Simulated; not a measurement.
# C₃H₉InOS: a spread of methods and bases

Aim: run C₃H₉InOS under a spread of inputs, and see what each costs and gives.

Program: an electronic-structure code, Gaussian basis. Level of theory: the settings change from run to run. These are calculated values, not measurements.

## (1) The geometry

An earlier PBE0-D4 in a triple-zeta def2 set relaxation fixed the geometry. In takes a core potential in def2 sets; no spin-orbit term is included.

SMILES `C[CH](C)[In]([OH])[SH]`, 15 atoms, charge 0, spin multiplicity 1.

Atoms are counted from 1 here; the program's logs count them from 0.

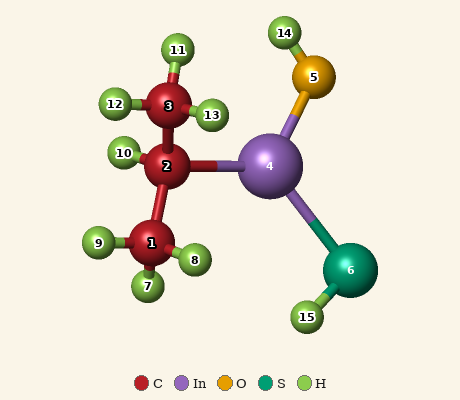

The geometry (carbon red, indium purple, oxygen amber, sulfur teal, hydrogen green); atoms are numbered from 1 in the order of the file.

## (2) r2SCAN0/def2-TZVPP

This run has atoms shaken by 0.08 Å.

in.yaml reads:

```yaml
crystal:
  periodic: [false, false, false]
  atoms:
    - {symbol: C, position_ang: [-1.177284, -1.028588, -0.850111]}
    - {symbol: C, position_ang: [0.206012, -0.674515, 0.022544]}
    - {symbol: C, position_ang: [1.476014, -0.734180, -0.753672]}
    - {symbol: In, position_ang: [-0.083105, 1.190165, 0.921096]}
    - {symbol: O, position_ang: [1.378673, 1.976857, 2.278456]}
    - {symbol: S, position_ang: [-1.850621, 2.745040, 0.977480]}
    - {symbol: H, position_ang: [-2.094210, -0.895177, -0.149872]}
    - {symbol: H, position_ang: [-1.342882, -0.178013, -1.598284]}
    - {symbol: H, position_ang: [-1.087488, -1.956570, -1.214893]}
    - {symbol: H, position_ang: [0.030361, -1.465384, 0.766806]}
    - {symbol: H, position_ang: [2.145603, -0.749283, -0.250915]}
    - {symbol: H, position_ang: [1.478151, -1.903901, -1.159555]}
    - {symbol: H, position_ang: [1.532289, -0.047678, -1.658232]}
    - {symbol: H, position_ang: [2.020529, 1.300559, 2.253854]}
    - {symbol: H, position_ang: [-2.532955, 2.182961, 0.081886]}
basis:
  gaussian: {orbitals: def2-TZVPP}
hamiltonian: {xc: {name: r2SCAN0}}
```

Launch:

```console
$ dft run in.yaml --threads 2 --pin off --events-out ev --progress --plain --max-ram 32768MiB --backend cuda --devices 0, --max-vram 18GiB
```

The program printed:

```text
Functional definition: r2SCAN0
  name "r2SCAN0"
  cite "Bursch, Neugebauer, Ehlert & Grimme, J. Chem. Phys. 156, 134105 (2022) doi:10.1063/5.0086040"
  cite "Furness, Kaplan, Ning, Perdew & Sun, J. Phys. Chem. Lett. 11, 8208 (2020) doi:10.1021/acs.jpclett.0c02405"
  cite "Furness, Kaplan, Ning, Perdew & Sun, J. Phys. Chem. Lett. 11, 9248 (2020) doi:10.1021/acs.jpclett.0c03077"
  parent r2scan
  parameter a = 0.25
  parameter k0 = 0.174
  parameter k1 = 0.065
  parameter a1 = 4.9479
  exchange = (1 - a)*r2scan_x(k0 = k0, k1 = k1, a1 = a1) + a*exact_x
  correlation = r2scan_c
2018 factors; their error is unknown
mean field evaluation 1: about -21295.7219 eV, gradient 8.6e1 eV
mean field evaluation 2: about -21253.7640 eV, gradient 1.5e2 eV
mean field evaluation 4: about -21311.1567 eV, gradient 8.9e0 eV
mean field evaluation 8: about -21311.3460 eV, gradient 8.1e-2 eV
mean field evaluation 16: about -21311.3920 eV, gradient 1.3e-4 eV
mean field -21311.39202668 eV, -783.1792116003 hartree, gradient 2.6e-5 eV, S^2 0.000000; 0 other end points of the search recorded, 0 dependent functions left out
reference -21311.39204235 eV, -783.1792121761 hartree; 36, 36 occupied and 306, 306 virtual orbitals, 2018 factors
Total energy: -21311.39204235 eV, -783.1792121761 hartree
```

Wall time 4.4 s (1 × H100 (card shared with other runs) with 2 threads, shared host); peak host memory 0.9 GiB.

## (3) wB97/ANO-RCC-VTZP

This run has charge +1, multiplicity 2, coordinates scaled by 1.25, high accuracy.

in.yaml reads:

```yaml
crystal:
  periodic: [false, false, false]
  atoms:
    - {symbol: C, position_ang: [-1.450101, -1.205075, -0.983619]}
    - {symbol: C, position_ang: [0.097083, -0.865759, 0.066334]}
    - {symbol: C, position_ang: [1.698579, -0.992252, -0.953849]}
    - {symbol: In, position_ang: [-0.075246, 1.537769, 1.318951]}
    - {symbol: O, position_ang: [1.698915, 2.522773, 2.760683]}
    - {symbol: S, position_ang: [-2.353670, 3.457669, 1.189356]}
    - {symbol: H, position_ang: [-2.598311, -1.178318, -0.244003]}
    - {symbol: H, position_ang: [-1.588139, -0.292638, -1.992961]}
    - {symbol: H, position_ang: [-1.370123, -2.441685, -1.571046]}
    - {symbol: H, position_ang: [0.152060, -1.773134, 1.090014]}
    - {symbol: H, position_ang: [2.819370, -0.795757, -0.198012]}
    - {symbol: H, position_ang: [1.803143, -2.234841, -1.524630]}
    - {symbol: H, position_ang: [1.724977, -0.083875, -1.975680]}
    - {symbol: H, position_ang: [2.663873, 1.820143, 2.879315]}
    - {symbol: H, position_ang: [-3.249660, 2.461353, 0.175896]}
basis:
  gaussian: {orbitals: ANO-RCC-VTZP}
total_charge: 1
magnetization: {spin_polarized: true, initial_magnetization: 1}
hamiltonian: {xc: {name: wB97}}
accuracy: high
output: {forces: true}
```

The command is unchanged.

The program printed, shortened:

```text
Functional definition: wB97
  name "wB97"
  cite "Chai & Head-Gordon, J. Chem. Phys. 128, 084106 (2008) doi:10.1063/1.2834918"
  cite "Becke, J. Chem. Phys. 107, 8554 (1997) doi:10.1063/1.475007"
[...]
  # The coefficients of nought are those of the uniform gas.
[...]
      + integral(e_c_pw_opposite_spin*poly(b97_u_opposite, 1, cos1, cos2, cos3, cos4))
6785 factors; integrals over basis functions are off by at most 4.8e-9 eV
1565 factors; integrals over basis functions are off by at most 2.1e-9 eV
[...]
mean field -176197.45484466 eV, -6475.1370346170 hartree, gradient 2.2e-8 eV, S^2 1.440413; 10 other end points of the search recorded, 0 dependent functions left out
[...]
reference -176197.45484150 eV, -6475.1370345008 hartree; 50, 49 occupied and 298, 299 virtual orbitals, 6785 factors
Total energy: -176197.45484150 eV, -6475.1370345008 hartree
Relativity: scalar
[...]
Atom 5 at    -2.353670     3.457669     1.189356 Å, force    -2.002425    -2.705355    -2.528879 eV/Å
Atom 6 at    -2.598311    -1.178318    -0.244003 Å, force     4.136950    -0.080704    -2.387386 eV/Å
Atom 7 at    -1.588139    -0.292638    -1.992961 Å, force     0.670994    -3.112091     3.579082 eV/Å
Atom 8 at    -1.370123    -2.441685    -1.571046 Å, force    -0.019869     4.293123     2.205303 eV/Å
Atom 9 at     0.152060    -1.773134     1.090014 Å, force    -0.216451     3.301989    -3.276822 eV/Å
Atom 10 at     2.819370    -0.795757    -0.198012 Å, force    -4.083318    -0.666696    -2.456985 eV/Å
Atom 11 at     1.803143    -2.234841    -1.524630 Å, force    -0.667591     4.254674     2.168783 eV/Å
Atom 12 at     1.724977    -0.083875    -1.975680 Å, force    -0.288592    -3.121055     3.653242 eV/Å
Atom 13 at     2.663873     1.820143     2.879315 Å, force    -4.680291     3.107275    -0.730644 eV/Å
Atom 14 at    -3.249660     2.461353     0.175896 Å, force     2.222996     2.514937     2.537714 eV/Å
Dipole moment:    -0.545612    -0.446644    -0.530173 e Å
```

Run time: 3.9 min. Hardware: 1 × H100 (card shared with other runs) with 2 threads, shared host; peak host memory 2.8 GiB.

Largest force 5.665 eV/Å, ⟨S²⟩ 1.440. The spin excess of 0.69 shows a contaminated determinant.

## (4) wPBEh/def2-mTZVPP

Set apart from the defaults: atoms shaken by 0.03 Å, finite nuclei.

in.yaml reads:

```yaml
crystal:
  periodic: [false, false, false]
  atoms:
    - {symbol: C, position_ang: [-1.121000, -0.927899, -0.780649]}
    - {symbol: C, position_ang: [0.058143, -0.710355, 0.024724]}
    - {symbol: C, position_ang: [1.347255, -0.785560, -0.765685]}
    - {symbol: In, position_ang: [-0.085687, 1.228122, 1.039836]}
    - {symbol: O, position_ang: [1.346380, 2.001982, 2.235307]}
    - {symbol: S, position_ang: [-1.893355, 2.723002, 0.955530]}
    - {symbol: H, position_ang: [-2.114548, -0.965572, -0.164865]}
    - {symbol: H, position_ang: [-1.233293, -0.223118, -1.529975]}
    - {symbol: H, position_ang: [-1.078868, -1.929446, -1.258980]}
    - {symbol: H, position_ang: [0.116254, -1.368039, 0.862014]}
    - {symbol: H, position_ang: [2.334695, -0.591541, -0.152824]}
    - {symbol: H, position_ang: [1.473938, -1.771227, -1.224548]}
    - {symbol: H, position_ang: [1.379964, -0.047968, -1.606551]}
    - {symbol: H, position_ang: [2.124316, 1.416986, 2.303011]}
    - {symbol: H, position_ang: [-2.639691, 2.007268, 0.206512]}
basis:
  gaussian: {orbitals: def2-mTZVPP, nuclear_model: gaussian}
hamiltonian: {xc: {name: wPBEh}}
output: {forces: true}
```

Launch:

```console
$ dft run in.yaml --threads 2 --pin off --events-out ev --progress --plain --max-ram 32768MiB --backend cpu
```

The program printed, shortened:

```text
Functional definition: wPBEh
  name "wPBEh"
  cite "Heyd, Scuseria & Ernzerhof, J. Chem. Phys. 118, 8207 (2003) doi:10.1063/1.1564060"
  cite "Krukau, Vydrov, Izmaylov & Scuseria, J. Chem. Phys. 125, 224106 (2006) doi:10.1063/1.2404663"
  cite "Heyd & Scuseria, J. Chem. Phys. 120, 7274 (2004) doi:10.1063/1.1668634"
  cite "Ernzerhof & Perdew, J. Chem. Phys. 109, 3313 (1998) doi:10.1063/1.476928"
  cite "Perdew, Burke & Ernzerhof, Phys. Rev. Lett. 77, 3865 (1996) doi:10.1103/PhysRevLett.77.3865"
  parent pbe
[...]
1856 factors; integrals over basis functions are off by at most 1.3e-3 eV
138 factors; integrals over basis functions are off by at most 3.5e-7 eV
[...]
mean field -21308.07138478 eV, -783.0571802612 hartree, gradient 2.3e-5 eV, S^2 0.000000; 0 other end points of the search recorded, 0 dependent functions left out
[...]
Atom 5 at    -1.893355     2.723002     0.955530 Å, force     0.747036     1.822921     1.345477 eV/Å
Atom 6 at    -2.114548    -0.965572    -0.164865 Å, force     1.679740     0.242628    -0.979799 eV/Å
Atom 7 at    -1.233293    -0.223118    -1.529975 Å, force    -0.364082     1.509412    -1.702832 eV/Å
Atom 8 at    -1.078868    -1.929446    -1.258980 Å, force    -0.025867     0.314829    -0.037070 eV/Å
Atom 9 at     0.116254    -1.368039     0.862014 Å, force    -0.002565    -0.825840     0.638061 eV/Å
Atom 10 at     2.334695    -0.591541    -0.152824 Å, force    -1.973924    -0.354342    -0.931301 eV/Å
Atom 11 at     1.473938    -1.771227    -1.224548 Å, force    -0.037341    -0.127740    -0.019679 eV/Å
Atom 12 at     1.379964    -0.047968    -1.606551 Å, force    -0.100818    -0.470718     0.550409 eV/Å
Atom 13 at     2.124316     1.416986     2.303011 Å, force    -0.605367     0.467564    -0.049061 eV/Å
Atom 14 at    -2.639691     2.007268     0.206512 Å, force    -1.239029    -1.316875    -1.322082 eV/Å
Dipole moment:     0.077212    -0.798088    -0.419345 e Å
```

Run time: 13 s. Hardware: 2 threads, shared host.

Largest force 4.324 eV/Å, dipole 4.35 D.

## (5) B97/def2-TZVP

Options: a grid of angular degree 47.

in.yaml reads:

```yaml
crystal:
  periodic: [false, false, false]
  atoms:
    - {symbol: C, position_ang: [-1.160081, -0.964060, -0.786895]}
    - {symbol: C, position_ang: [0.077666, -0.692607, 0.053067]}
    - {symbol: C, position_ang: [1.358863, -0.793802, -0.763079]}
    - {symbol: In, position_ang: [-0.060197, 1.230216, 1.055161]}
    - {symbol: O, position_ang: [1.359132, 2.018219, 2.208546]}
    - {symbol: S, position_ang: [-1.882936, 2.766135, 0.951485]}
    - {symbol: H, position_ang: [-2.078649, -0.942654, -0.195203]}
    - {symbol: H, position_ang: [-1.270511, -0.234110, -1.594369]}
    - {symbol: H, position_ang: [-1.096099, -1.953348, -1.256837]}
    - {symbol: H, position_ang: [0.121648, -1.418507, 0.872011]}
    - {symbol: H, position_ang: [2.255496, -0.636606, -0.158410]}
    - {symbol: H, position_ang: [1.442514, -1.787872, -1.219704]}
    - {symbol: H, position_ang: [1.379982, -0.067100, -1.580544]}
    - {symbol: H, position_ang: [2.131098, 1.456114, 2.303452]}
    - {symbol: H, position_ang: [-2.599728, 1.969082, 0.140717]}
basis:
  gaussian: {orbitals: def2-TZVP, final_grid: {core_spheres: 20, valence_spheres: 16, degree: 47}}
hamiltonian: {xc: {name: B97}}
output: {forces: true}
```

Same command.

The program printed, shortened:

```text
Functional definition: B97
  name "B97"
  cite "Becke, J. Chem. Phys. 107, 8554 (1997) doi:10.1063/1.475007"
[...]
      + integral(e_c_pw_opposite_spin*poly(b97_u_opposite, cos0, cos1, cos2))
1823 factors; their error is unknown
[...]
mean field -21315.51542117 eV, -783.3307435529 hartree, gradient 2.8e-5 eV, S^2 0.000000; 0 other end points of the search recorded, 0 dependent functions left out
[...]
reference -21315.51546125 eV, -783.3307450255 hartree; 36, 36 occupied and 229, 229 virtual orbitals, 1823 factors
Total energy: -21315.51546125 eV, -783.3307450255 hartree
Atom 0 at    -1.160081    -0.964060    -0.786895 Å, force    -0.219953    -0.065013    -0.136555 eV/Å
Atom 1 at     0.077666    -0.692607     0.053067 Å, force     0.004975    -0.092846     0.176210 eV/Å
Atom 2 at     1.358863    -0.793802    -0.763079 Å, force     0.231446    -0.029254    -0.133595 eV/Å
[...]
Atom 5 at    -1.882936     2.766135     0.951485 Å, force    -0.176354     0.220357     0.029294 eV/Å
Atom 6 at    -2.078649    -0.942654    -0.195203 Å, force    -0.048196    -0.009018     0.017991 eV/Å
Atom 7 at    -1.270511    -0.234110    -1.594369 Å, force    -0.016704     0.024399    -0.043497 eV/Å
Atom 8 at    -1.096099    -1.953348    -1.256837 Å, force    -0.012398    -0.053205    -0.029150 eV/Å
Atom 9 at     0.121648    -1.418507     0.872011 Å, force     0.001345    -0.033031     0.036195 eV/Å
Atom 10 at     2.255496    -0.636606    -0.158410 Å, force     0.050219     0.001871     0.020893 eV/Å
Atom 11 at     1.442514    -1.787872    -1.219704 Å, force     0.021270    -0.050718    -0.028265 eV/Å
Atom 12 at     1.379982    -0.067100    -1.580544 Å, force     0.013902     0.030779    -0.042518 eV/Å
Atom 13 at     2.131098     1.456114     2.303452 Å, force     0.094679    -0.058285     0.017828 eV/Å
Atom 14 at    -2.599728     1.969082     0.140717 Å, force    -0.050617    -0.019719    -0.036526 eV/Å
Dipole moment:     0.139284    -0.813596    -0.365466 e Å
```

Wall time 23 s (2 threads, shared host); peak memory 1 GiB.

Largest force 0.286 eV/Å, dipole 4.34 D.

## (6) rPW86-PBE/def2-SVP

Set apart from the defaults: unrestricted orbitals, D4 dispersion, relativity set to scalar.

Edit in.yaml of step 5 so:

```diff
@@ -19,4 +19,4 @@
 basis:
-  gaussian: {orbitals: def2-TZVP, final_grid: {core_spheres: 20, valence_spheres: 16, degree: 47}}
-hamiltonian: {xc: {name: B97}}
-output: {forces: true}
+  gaussian: {orbitals: def2-SVP}
+magnetization: {spin_polarized: true, initial_magnetization: 0}
+hamiltonian: {xc: {name: rPW86-PBE}, dispersion: d4, pseudopotentials: {relativity: scalar}}
```

Same command.

The program printed:

```text
Functional definition: rPW86-PBE
  name "rPW86-PBE"
  cite "Murray, Lee & Langreth, J. Chem. Theory Comput. 5, 2754 (2009) doi:10.1021/ct900365q"
  cite "Perdew, Burke & Ernzerhof, Phys. Rev. Lett. 77, 3865 (1996) doi:10.1103/PhysRevLett.77.3865"
  parent pbe
  exchange = rpw86_x
  correlation = pbe_c
1660 factors; their error is unknown
mean field evaluation 1: about -21340.9074 eV, gradient 6.8e1 eV
mean field evaluation 2: about -21216.0505 eV, gradient 1.5e2 eV
mean field evaluation 4: about -21362.1680 eV, gradient 1.3e1 eV
mean field evaluation 8: about -21362.9654 eV, gradient 3.5e-1 eV
mean field evaluation 16: about -21362.8972 eV, gradient 2.1e-3 eV
mean field -21362.89716109 eV, -785.0719903781 hartree, gradient 1.7e-5 eV, S^2 0.000000; 0 other end points of the search recorded, 0 dependent functions left out
reference -21362.89729568 eV, -785.0719953243 hartree; 36, 36 occupied and 109, 109 virtual orbitals, 1660 factors
Total energy: -21363.28702318 eV, -785.0863175457 hartree
Relativity: scalar
```

Run time: 17 s. Hardware: 2 threads, shared host.

⟨S²⟩ 0.000.

## (7) r2SCAN50/def2-mTZVP

Options: atoms shaken by 0.15 Å.

in.yaml reads:

```yaml
crystal:
  periodic: [false, false, false]
  atoms:
    - {symbol: C, position_ang: [-0.927120, -1.114220, -0.562825]}
    - {symbol: C, position_ang: [0.103953, -0.792902, 0.195461]}
    - {symbol: C, position_ang: [1.390868, -0.619684, -0.653021]}
    - {symbol: In, position_ang: [-0.097491, 1.233233, 0.887788]}
    - {symbol: O, position_ang: [1.229721, 1.803883, 2.345800]}
    - {symbol: S, position_ang: [-1.858555, 2.624089, 1.161495]}
    - {symbol: H, position_ang: [-1.812119, -0.890600, -0.180592]}
    - {symbol: H, position_ang: [-1.210727, -0.403095, -1.716238]}
    - {symbol: H, position_ang: [-1.212454, -1.815295, -1.458164]}
    - {symbol: H, position_ang: [0.189176, -1.135182, 0.756396]}
    - {symbol: H, position_ang: [2.093015, -0.384967, -0.093270]}
    - {symbol: H, position_ang: [1.547130, -2.041156, -1.122852]}
    - {symbol: H, position_ang: [1.523811, -0.011987, -1.764948]}
    - {symbol: H, position_ang: [2.197435, 1.569016, 2.166149]}
    - {symbol: H, position_ang: [-2.546483, 2.133057, 0.202356]}
basis:
  gaussian: {orbitals: def2-mTZVP}
hamiltonian: {xc: {name: r2SCAN50}}
```

Launched as before.

The program printed, shortened:

```text
Functional definition: r2SCAN50
  name "r2SCAN50"
  cite "Bursch, Neugebauer, Ehlert & Grimme, J. Chem. Phys. 156, 134105 (2022) doi:10.1063/5.0086040"
  cite "Furness, Kaplan, Ning, Perdew & Sun, J. Phys. Chem. Lett. 11, 8208 (2020) doi:10.1021/acs.jpclett.0c02405"
  cite "Furness, Kaplan, Ning, Perdew & Sun, J. Phys. Chem. Lett. 11, 9248 (2020) doi:10.1021/acs.jpclett.0c03077"
  parent r2scan
[...]
1997 factors; their error is unknown
[...]
mean field -21297.61920557 eV, -782.6730697598 hartree, gradient 7.3e-5 eV, S^2 0.000000; 0 other end points of the search recorded, 0 dependent functions left out
reference -21297.61921810 eV, -782.6730702202 hartree; 36, 36 occupied and 130, 130 virtual orbitals, 1997 factors
Total energy: -21297.61921810 eV, -782.6730702202 hartree
```

Wall time 10 s (2 threads, shared host).

## (8) LC-wPBE/def2-TZVP

This run has atoms shaken by 0.15 Å, a point charge of -1.00 e beside it.

in.yaml reads:

```yaml
crystal:
  periodic: [false, false, false]
  atoms:
    - {symbol: C, position_ang: [-1.049896, -1.167082, -0.586118]}
    - {symbol: C, position_ang: [-0.020703, -1.041655, 0.146967]}
    - {symbol: C, position_ang: [1.245135, -0.770584, -0.697906]}
    - {symbol: In, position_ang: [0.171851, 1.193640, 1.013125]}
    - {symbol: O, position_ang: [1.403407, 1.955334, 1.926793]}
    - {symbol: S, position_ang: [-2.006648, 2.705169, 0.784114]}
    - {symbol: H, position_ang: [-1.924371, -0.990707, -0.132501]}
    - {symbol: H, position_ang: [-1.306966, -0.455596, -1.700134]}
    - {symbol: H, position_ang: [-1.335846, -2.008252, -1.254748]}
    - {symbol: H, position_ang: [0.225088, -1.531261, 0.986820]}
    - {symbol: H, position_ang: [2.187512, -0.701493, -0.045978]}
    - {symbol: H, position_ang: [1.470012, -1.795360, -1.061209]}
    - {symbol: H, position_ang: [1.341782, -0.038134, -1.660756]}
    - {symbol: H, position_ang: [2.438485, 1.411209, 2.458655]}
    - {symbol: H, position_ang: [-2.537382, 1.878836, 0.271320]}
basis:
  gaussian: {orbitals: def2-TZVP, point_charges: [{charge: -1.00, position_ang: [6.481, 0.786, -0.614]}]}
hamiltonian: {xc: {name: LC-wPBE}}
output: {forces: true}
```

Launched as before.

The program printed, shortened:

```text
Functional definition: LC-wPBE
  name "LC-wPBE"
  cite "Vydrov & Scuseria, J. Chem. Phys. 125, 234109 (2006) doi:10.1063/1.2409292"
  cite "Heyd & Scuseria, J. Chem. Phys. 120, 7274 (2004) doi:10.1063/1.1668634"
  cite "Ernzerhof & Perdew, J. Chem. Phys. 109, 3313 (1998) doi:10.1063/1.476928"
  cite "Perdew, Burke & Ernzerhof, Phys. Rev. Lett. 77, 3865 (1996) doi:10.1103/PhysRevLett.77.3865"
  parent pbe
[...]
1736 factors; their error is unknown
602 factors; integrals over basis functions are off by at most 1.7e-5 eV
[...]
mean field -21304.80603215 eV, -782.9371807652 hartree, gradient 6.7e-5 eV, S^2 0.000000; 0 other end points of the search recorded, 0 dependent functions left out
[...]
reference -21304.80603216 eV, -782.9371807656 hartree; 36, 36 occupied and 229, 229 virtual orbitals, 1736 factors
Total energy: -21304.80603216 eV, -782.9371807656 hartree
[...]
Atom 5 at    -2.006648     2.705169     0.784114 Å, force     7.179473     7.804230     5.541487 eV/Å
Atom 6 at    -1.924371    -0.990707    -0.132501 Å, force    -3.687096     0.503464     1.978623 eV/Å
Atom 7 at    -1.306966    -0.455596    -1.700134 Å, force     1.598400    -0.917988     3.534557 eV/Å
Atom 8 at    -1.335846    -2.008252    -1.254748 Å, force     1.088367    -1.072849     0.892979 eV/Å
Atom 9 at     0.225088    -1.531261     0.986820 Å, force     0.420628    -2.443313     2.756149 eV/Å
Atom 10 at     2.187512    -0.701493    -0.045978 Å, force    -1.243515     0.717611    -0.864421 eV/Å
Atom 11 at     1.470012    -1.795360    -1.061209 Å, force     0.038193     0.436556    -0.857398 eV/Å
Atom 12 at     1.341782    -0.038134    -1.660756 Å, force    -0.836089    -1.565208     2.736394 eV/Å
Atom 13 at     2.438485     1.411209     2.458655 Å, force    -5.314210     2.757610    -3.027293 eV/Å
Atom 14 at    -2.537382     1.878836     0.271320 Å, force    -5.758889    -8.787417    -5.512917 eV/Å
Dipole moment:     1.096825    -0.908347    -0.009445 e Å
```

It took 13 s on 2 threads, shared host.

Largest force 15.289 eV/Å, dipole 6.84 D.

(Continued in part 2 of 2.)

Hardware used for the timed runs behind this: 2 threads (processor not recorded), plus one NVIDIA H100 GPU for 4 of the runs. Some GPUs were shared with other jobs. The program was a development build.
